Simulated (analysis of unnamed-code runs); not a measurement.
# Formation energy of Ca_Al in Al₂O₃

Ca on an Al site (Ca_Al) in Al₂O₃ (R3̄c), in a supercell of 80 atoms. The total energies were computed with PBEsol in Quantum ESPRESSO. Formation energies are given with chemical potentials of the pure elements. For Al that is the Al-rich limit. Other conditions shift all charge states alike, by an amount that depends on the compounds of Ca too. The solid line is the lowest formation energy, dotted lines continue each charge state, and the slope is the charge.

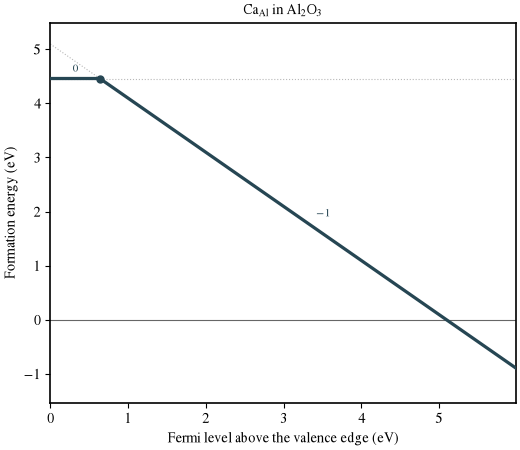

From the valence edge to the conduction edge the lowest charge state goes 0 → −1. The transition level is ε(0/−1) = 0.64 eV above the valence edge. The formation energy is negative above about 5.1 eV; the crystal would take up the defect until the Fermi level leaves that range.

Charge states from 0 to −1 were run. Charged states carry corrections for the periodic images and the potential's zero, of up to 0.14 eV. The gap of 5.99 eV is that of PBEsol, which is as a rule too small; with a hybrid functional levels can move by an eV or more too. Ca is taken from the pure element. If one of its compounds is more stable under these conditions, the defect costs more, by the same amount in every charge state.

Measured cost of this study's runs, whether or not they are used above (Quantum ESPRESSO's pw.x and pp.x, relaxation of atoms and post-processing, CaAl31O48, 80 atoms), all on 4 MPI ranks of Arm Neoverse V1, shared host:

| level | charge | cutoff | wall time |
| --- | --- | --- | --- |
| PBEsol | -1 | 367.4 eV | 8.8 min |
| PBEsol, spin-polarised | 0 | 367.4 eV | 11 min |
| PBEsol | -1 | 544.2 eV | 3.4 min |
| PBEsol, spin-polarised | 0 | 544.2 eV | 9 min |
